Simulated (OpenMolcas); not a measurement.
# Multiconfigurational calculation for Mn⁴⁺

- system: Mn⁴⁺, among 2 point charges of −2 e at 1.8 Å, linear (D∞h), whose field is part of the energies.
- method: state-averaged CASSCF, active space 3 electrons in the shell 3d, basis ANO-RCC-VDZP, DKH2 scalar Hamiltonian, spin-orbit coupling by RASSI with atomic mean-field integrals (OpenMolcas)

### Results in brief

```
                                 quantity                                                                 value
                                  outcome                                                             converged
      energy of the lowest spin-free term                                                   −1158.28168 hartree
    energy of the lowest spin-orbit level                                                   −1158.28383 hartree
largest spread among components of a term                                                              0.0 cm⁻¹
                                 hardware  1 thread of Arm Neoverse V2, 24 GiB of memory available, shared host
                                wall time                                                                 9.1 s
```

### Remarks

Without dynamic correlation the splittings between terms come out too large, often by 20 to 50 %. Caveats: point charges lack covalency, field too small at true ligand charges.

### The input
```
&GATEWAY
Coord
1

Mn 0.0 0.0 0.0
Basis=ANO-RCC-VDZP
Group=XYZ
NoMove
AngMom=0.0 0.0 0.0
AMFI
XField
1 Angstrom 0
0.000000 0.000000 1.800000 -2.000000
&SEWARD
&RASSCF
FileOrb=start.orb
Symmetry=1
Spin=4
nActEl=3 0 0
Inactive=3 6
Ras2=5 0
CIRoot=10 10 1
SDav=10
CIMx=300
Iter=120 100
PrWF=0.3
OrbListing=Nothing
MaxOrb=0
>>> COPY $Project.JobIph JOB001
&RASSCF
FileOrb=start.orb
Symmetry=1
Spin=2
nActEl=3 0 0
Inactive=3 6
Ras2=5 0
CIRoot=40 40 1
SDav=40
CIMx=300
Iter=120 100
PrWF=0.3
OrbListing=Nothing
MaxOrb=0
>>> COPY $Project.JobIph JOB002
&RASSI
NrOfJobIphs=2 10 40
1 2 3 4 5 6 7 8 9 10
1 2 3 4 5 6 7 8 9 10 11 12 13 14 15 16 17 18 19 20 21 22 23 24 25 26 27
28 29 30 31 32 33 34 35 36 37 38 39 40
IphNames
JOB001
JOB002
EJob
SpinOrbit
DIPRint=1.0
SOCoupling=1000.0
Subsets=2
Property=9
'ANGMOM' 1 'ANGMOM' 2 'ANGMOM' 3 'MLTPL  1' 1 'MLTPL  1' 2 'MLTPL  1' 3
'AMFI' 1 'AMFI' 2 'AMFI' 3
SOProperty=3
'ANGMOM' 1 'ANGMOM' 2 'ANGMOM' 3
```

The file start.orb holds starting orbitals from an earlier step. A driver script formed the levels outside the program, from RASSI's spin-orbit matrix and the active-space energies, averaged over the components of each term or state.

Launched with:
```bash
OMP_NUM_THREADS=1 MOLCAS_MEM=1689 MOLCAS_PROJECT=a pymolcas a.inp > a.log  # once for each step of the input, in one work folder
```

### Log (extracts)
```
--- SEWARD ---
Basis set label: MN.ANO-RCC...5S4P2D1F.

      Electronic valence basis set:
      ------------------
      Associated Effective Charge  25.000000 au
      Associated Actual Charge     25.000000 au
      Nuclear Model: Point charge

      Shell  nPrim  nBasis  Cartesian Spherical Contaminant
         s      21       5        X
         p      15       4        X
         d      10       2                 X
         f       6       1                 X
                  Relativistic Douglas-Kroll-Hess integrals:
                    - DKH order of Hamiltonian: 2
                    - DKH order of Properties : 0
                  Atomic mean-field integrals
--- RASSCF ---
Wave function specifications:
      -----------------------------

      Number of closed shell electrons          18
      Number of electrons in active shells       3
      Max number of holes in RAS1 space          0
      Max nr of electrons in RAS3 space          0
      Number of inactive orbitals                9
      Number of active orbitals                  5
      Number of secondary orbitals              20
      Spin quantum number                      1.5
      State symmetry                             1
Orbital specifications:
      -----------------------

      Symmetry species                           1   2
                                                ag  au
      Frozen orbitals                            0   0
      Inactive orbitals                          3   6
      Active orbitals                            5   0
      RAS1 orbitals                              0   0
      RAS2 orbitals                              5   0
      RAS3 orbitals                              0   0
      Secondary orbitals                         7  13
      Deleted orbitals                           0   0
      Number of basis functions                 15  19
      Number of CSFs                            10
      Number of root(s) required                10
      Iter CI   SX   CI       RASSCF       Energy    max ROT     max BLB   max BLB  Level Ln srch  Step   QN
          iter iter root      energy       change     param      element    value   shift minimum  type update
 Nr of preliminary CI iterations:   1
      Total energies have been shifted. Add                -1000.00 au
        1   1    7    0  -157.82063256    0.00E+00  -2.45E-01*   6  12 2 -6.38E-01*  0.00   0.00    SX    NO
        2   1    7    0  -158.22020927   -4.00E-01*  4.43E-02    4  10 2  2.12E-01*  0.00   0.00    SX    NO
        3   1    6    0  -158.23310381   -1.29E-02* -2.90E-02    6  12 2 -4.73E-02*  0.00   0.00    SX    NO
        4   1    6    0  -158.23510509   -2.00E-03*  1.80E-02    4  10 2  2.44E-02*  0.00   0.00    SX    NO
        5   1    6    0  -158.23551521   -4.10E-04*  7.49E-03    6  12 2 -1.12E-02*  0.00   0.66    QN   YES
        6   1    5    0  -158.23565664   -1.41E-04* -4.95E-04    6  12 2 -4.68E-04*  0.00   1.03    QN   YES
        7   1    5    0  -158.23565693   -2.98E-07*  2.45E-04    6   9 1 -1.65E-04*  0.00   0.70    QN   YES
        8   1    4    0  -158.23565701   -7.59E-08*  6.91E-06    4  10 2  6.44E-06   0.00   0.99    QN   YES
        9   1    2    0  -158.23565701   -6.62E-11   2.71E-07    6  12 2 -7.21E-07   0.00   0.95    QN   YES
      Convergence after  9 iterations
       10   1    2    0  -158.23565701   -1.14E-12   2.71E-07    6  12 2 -7.24E-08   0.00   0.95    QN   YES
      Natural orbitals and occupation numbers for root  1
      sym 1:   1.000000   0.861507   0.138493   0.138493   0.861507
      Natural orbitals and occupation numbers for root  2
      sym 1:   1.000000   0.138493   0.138493   0.861507   0.861507
      Natural orbitals and occupation numbers for root  3
      sym 1:   0.940796   0.059204   1.000000   0.059204   0.940796
::    RASSCF root number  1 Total energy:  -1158.28168005
::    RASSCF root number  2 Total energy:  -1158.28168005
::    RASSCF root number  3 Total energy:  -1158.27746276
::    RASSCF root number  4 Total energy:  -1158.26822839
::    RASSCF root number  5 Total energy:  -1158.26822839
::    RASSCF root number  6 Total energy:  -1158.24577903
::    RASSCF root number  7 Total energy:  -1158.24577903
::    RASSCF root number  8 Total energy:  -1158.18190600
::    RASSCF root number  9 Total energy:  -1158.18190600
::    RASSCF root number 10 Total energy:  -1158.12392040
--- RASSCF ---
Wave function specifications:
      -----------------------------

      Number of closed shell electrons          18
      Number of electrons in active shells       3
      Max number of holes in RAS1 space          0
      Max nr of electrons in RAS3 space          0
      Number of inactive orbitals                9
      Number of active orbitals                  5
      Number of secondary orbitals              20
      Spin quantum number                      0.5
      State symmetry                             1
Orbital specifications:
      -----------------------

      Symmetry species                           1   2
                                                ag  au
      Frozen orbitals                            0   0
      Inactive orbitals                          3   6
      Active orbitals                            5   0
      RAS1 orbitals                              0   0
      RAS2 orbitals                              5   0
      RAS3 orbitals                              0   0
      Secondary orbitals                         7  13
      Deleted orbitals                           0   0
      Number of basis functions                 15  19
      Number of CSFs                            40
      Number of root(s) required                40
      Iter CI   SX   CI       RASSCF       Energy    max ROT     max BLB   max BLB  Level Ln srch  Step   QN
          iter iter root      energy       change     param      element    value   shift minimum  type update
 Nr of preliminary CI iterations:   1
      Total energies have been shifted. Add                -1000.00 au
        1   1    7    0  -158.10274462    0.00E+00  -1.57E-02    7  14 1 -1.24E-02*  0.00   0.00    SX    NO
        2   1    6    0  -158.10340742   -6.63E-04*  5.27E-03    6  12 2 -1.20E-02*  0.00   0.00    SX    NO
        3   1    6    0  -158.10348895   -8.15E-05* -2.58E-03    6  12 2  4.77E-03*  0.00   0.00    SX    NO
        4   1    6    0  -158.10350591   -1.70E-05*  1.33E-03    6  12 2 -2.24E-03*  0.00   0.00    SX    NO
        5   1    5    0  -158.10350961   -3.70E-06*  4.58E-04    6  12 2  1.04E-03*  0.00   0.68    QN   YES
        6   1    4    0  -158.10351065   -1.04E-06*  1.39E-05    6  10 1 -6.40E-06   0.00   1.00    QN   YES
        7   1    4    0  -158.10351065   -1.16E-10  -4.09E-06    6   9 1  2.64E-06   0.00   0.71    QN   YES
      Convergence after  7 iterations
        8   1    4    0  -158.10351065   -2.23E-11  -4.09E-06    6  12 2  1.18E-08   0.00   0.71    QN   YES
      Natural orbitals and occupation numbers for root  1
      sym 1:   0.283938   0.283938   0.716062   0.858031   0.858031
      Natural orbitals and occupation numbers for root  2
      sym 1:   0.283938   0.283938   0.716062   0.858031   0.858031
      Natural orbitals and occupation numbers for root  3
      sym 1:   0.500000   0.500000  -0.000000   1.000000   1.000000
::    RASSCF root number  1 Total energy:  -1158.18792184
::    RASSCF root number  2 Total energy:  -1158.18792184
::    RASSCF root number  3 Total energy:  -1158.18671434
::    RASSCF root number  4 Total energy:  -1158.18671434
::    RASSCF root number  5 Total energy:  -1158.18604049
::    RASSCF root number  6 Total energy:  -1158.18604049
::    RASSCF root number  7 Total energy:  -1158.18122483
::    RASSCF root number  8 Total energy:  -1158.18122483
::    RASSCF root number  9 Total energy:  -1158.17568638
::    RASSCF root number 10 Total energy:  -1158.17568638
::    RASSCF root number 11 Total energy:  -1158.16802610
::    RASSCF root number 12 Total energy:  -1158.16455143
::    RASSCF root number 13 Total energy:  -1158.16455143
::    RASSCF root number 14 Total energy:  -1158.15794862
::    RASSCF root number 15 Total energy:  -1158.15323611
::    RASSCF root number 16 Total energy:  -1158.15323611
::    RASSCF root number 17 Total energy:  -1158.14484688
::    RASSCF root number 18 Total energy:  -1158.13981358
::    RASSCF root number 19 Total energy:  -1158.13981358
::    RASSCF root number 20 Total energy:  -1158.13059100
::    RASSCF root number 21 Total energy:  -1158.13059100
::    RASSCF root number 22 Total energy:  -1158.12580906
::    RASSCF root number 23 Total energy:  -1158.12265838
::    RASSCF root number 24 Total energy:  -1158.12265838
::    RASSCF root number 25 Total energy:  -1158.11303040
::    RASSCF root number 26 Total energy:  -1158.11303040
::    RASSCF root number 27 Total energy:  -1158.11099702
::    RASSCF root number 28 Total energy:  -1158.11099702
::    RASSCF root number 29 Total energy:  -1158.05783163
::    RASSCF root number 30 Total energy:  -1158.05783163
--- RASSI ---
SPIN-FREE ENERGIES:
  (Shifted by EMIN (a.u.) =      -1158.2816800538)

 SF State       Relative EMIN(au)   Rel lowest level(eV)    D:o, cm**(-1)      L_eff

     1             0.0000000000        0.0000000000              0.0000         2.8
     2             0.0000000000        0.0000000000              0.0000         2.8
     3             0.0042172905        0.1147583202            925.5883         2.9
     4             0.0134516635        0.3660384113           2952.2989         3.0
     5             0.0134516635        0.3660384113           2952.2989         3.0
     6             0.0359010286        0.9769167564           7879.3650         3.0
     7             0.0359010286        0.9769167564           7879.3650         3.0
    11             0.0937582136        2.5512909629          20577.5494         4.1
    12             0.0937582136        2.5512909629          20577.5494         4.1
    13             0.0949657163        2.5841487861          20842.5656         5.0
    14             0.0949657163        2.5841487861          20842.5656         5.0
    15             0.0956395657        2.6024851614          20990.4584         4.1
    16             0.0956395657        2.6024851614          20990.4584         4.1
     8             0.0997740528        2.7149902890          21897.8735         1.3
     9             0.0997740528        2.7149902890          21897.8735         1.3
    17             0.1004552197        2.7335257827          22047.3723         4.1
    18             0.1004552197        2.7335257827          22047.3723         4.1
    19             0.1059936727        2.8842347676          23262.9222         3.3
    20             0.1059936727        2.8842347676          23262.9222         3.3
    21             0.1136539575        3.0926817363          24944.1604         3.8
    22             0.1171286255        3.1872322693          25706.7619         3.0
    23             0.1171286255        3.1872322693          25706.7619         3.0
    24             0.1237314309        3.3669037568          27155.9102         1.1
    25             0.1284439392        3.4951376410          28190.1862         4.9
    26             0.1284439392        3.4951376410          28190.1862         4.9
    27             0.1368331778        3.7234204514          30031.4112         2.3
    28             0.1418664714        3.8603833488          31136.0915         3.2
    29             0.1418664714        3.8603833488          31136.0915         3.2
    30             0.1510890545        4.1113426188          33160.2145         4.8
    31             0.1510890545        4.1113426188          33160.2145         4.8
    32             0.1558709947        4.2414658403          34209.7291         4.8
    10             0.1577596570        4.2928589618          34624.2426         1.1
    33             0.1590216715        4.3272001253          34901.2227         4.1
    34             0.1590216715        4.3272001253          34901.2227         4.1
    35             0.1686496524        4.5891908305          37014.3203         2.5
    36             0.1686496524        4.5891908305          37014.3203         2.5
    37             0.1706830339        4.6445219618          37460.5960         4.1
    38             0.1706830339        4.6445219618          37460.5960         4.1
    39             0.2238484197        6.0912258091          49129.0494         3.1
    40             0.2238484197        6.0912258091          49129.0494         3.1
Eigenvalues of complex Hamiltonian:
   -----------------------------------
  (Shifted by EMIN (a.u.) =      -1158.2816800538)

 SO State       Relative EMIN(au)   Rel lowest level(eV)    D:o, cm**(-1)     J-value

     1            -0.0021526759        0.0000000000              0.0000         2.0
     2            -0.0021526759        0.0000000000              0.0000         2.0
     3            -0.0008312663        0.0359573868            290.0159         2.9
     4            -0.0008312663        0.0359573868            290.0159         2.9
     5            -0.0007661603        0.0377290122            304.3050         2.4
     6            -0.0007661603        0.0377290122            304.3050         2.4
     7             0.0007052519        0.0777681757            627.2426         2.7
     8             0.0007052519        0.0777681757            627.2426         2.7
     9             0.0048492364        0.1905317402           1536.7421         3.6
    10             0.0048492364        0.1905317402           1536.7421         3.6
    11             0.0054071662        0.2057137841           1659.1936         4.1
    12             0.0054071662        0.2057137841           1659.1936         4.1
    13             0.0117233201        0.3775850869           3045.4291         2.9
    14             0.0117233201        0.3775850869           3045.4291         2.9
    15             0.0129421335        0.4107506885           3312.9277         3.1
    16             0.0129421335        0.4107506885           3312.9277         3.1
    17             0.0140905834        0.4420016028           3564.9833         3.0
    18             0.0140905834        0.4420016028           3564.9833         3.0
    19             0.0151888221        0.4718861990           3806.0189         2.5
    20             0.0151888221        0.4718861990           3806.0189         2.5
    21             0.0330217275        0.9571442753           7719.8892         1.8
    22             0.0330217275        0.9571442753           7719.8892         1.8
    23             0.0350086942        1.0112123959           8155.9780         2.2
    24             0.0350086942        1.0112123959           8155.9780         2.2
    25             0.0368743460        1.0619793659           8565.4412         2.2
    26             0.0368743460        1.0619793659           8565.4412         2.2
    27             0.0386317182        1.1097998993           8951.1398         1.7
    28             0.0386317182        1.1097998993           8951.1398         1.7
    29             0.0911784026        2.5396680263          20483.8041         1.7
    30             0.0911784026        2.5396680263          20483.8041         1.7
    31             0.0922071637        2.5676620415          20709.5910         1.7
    32             0.0922071637        2.5676620415          20709.5910         1.7
    33             0.0952193882        2.6496288441          21370.6979         2.8
    34             0.0952193882        2.6496288441          21370.6979         2.8
    35             0.0959336762        2.6690656123          21527.4660         1.9
    36             0.0959336762        2.6690656123          21527.4660         1.9
    37             0.0961735941        2.6755941110          21580.1219         3.2
    38             0.0961735941        2.6755941110          21580.1219         3.2
    39             0.0972361285        2.7045071450          21813.3212         2.1
    40             0.0972361285        2.7045071450          21813.3212         2.1
    41             0.0984104603        2.7364623397          22071.0572         1.5
Weights of the five most important spin-orbit-free states for each spin-orbit state.

 SO State  Total energy (au)           Spin-free states, spin, and weights
 -------------------------------------------------------------------------------------------------------
    1        -0.002153       2 1.5  0.4124    1 1.5  0.4124    3 1.5  0.1686    5 1.5  0.0029    4 1.5  0.0029
    2        -0.002153       1 1.5  0.4124    2 1.5  0.4124    3 1.5  0.1686    4 1.5  0.0029    5 1.5  0.0029
    3        -0.000831       2 1.5  0.4927    1 1.5  0.4927    5 1.5  0.0052    4 1.5  0.0052    3 1.5  0.0038
    4        -0.000831       2 1.5  0.4927    1 1.5  0.4927    5 1.5  0.0052    4 1.5  0.0052    3 1.5  0.0038
    5        -0.000766       1 1.5  0.4288    2 1.5  0.4288    3 1.5  0.1234    4 1.5  0.0091    5 1.5  0.0091
    6        -0.000766       1 1.5  0.4288    2 1.5  0.4288    3 1.5  0.1234    5 1.5  0.0091    4 1.5  0.0091
    7         0.000705       1 1.5  0.4920    2 1.5  0.4920    4 1.5  0.0077    5 1.5  0.0077   18 0.5  0.0002
    8         0.000705       1 1.5  0.4920    2 1.5  0.4920    5 1.5  0.0077    4 1.5  0.0077   18 0.5  0.0002
    9         0.004849       3 1.5  0.8752    1 1.5  0.0587    2 1.5  0.0587    4 1.5  0.0034    5 1.5  0.0034
   10         0.004849       3 1.5  0.8752    1 1.5  0.0587    2 1.5  0.0587    5 1.5  0.0034    4 1.5  0.0034
   11         0.005407       3 1.5  0.8251    2 1.5  0.0834    1 1.5  0.0834    5 1.5  0.0036    4 1.5  0.0036
   12         0.005407       3 1.5  0.8251    2 1.5  0.0834    1 1.5  0.0834    4 1.5  0.0036    5 1.5  0.0036
```

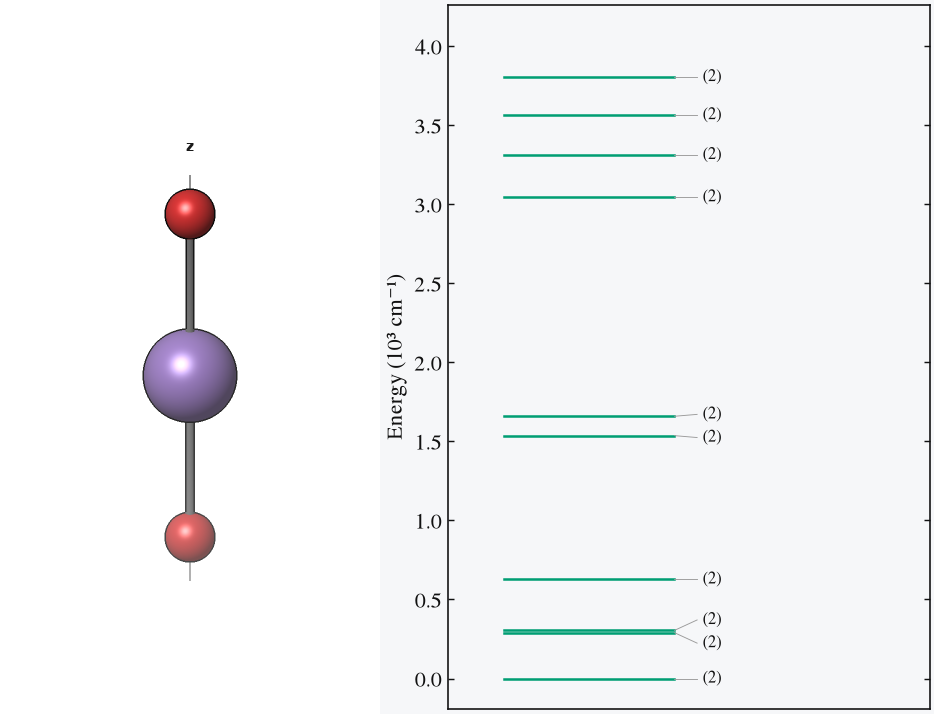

Figure 1. Mn⁴⁺ (3d³) among 2 point charges of −2 e at 1.8 Å, arranged as: linear (D∞h), with its levels. Labels give the representation in O, Td, D4 or D3 as the site allows (double group for half-integer spin) where it could be assigned and, in brackets, the degeneracy; spin-free states, where drawn, share the zero of the spin-orbit levels. The ground level is a Kramers doublet, 100 % from states of spin multiplicity 4. Its principal g values are 1.59, 1.59 and 2.22. The next level lies at 290 cm⁻¹.
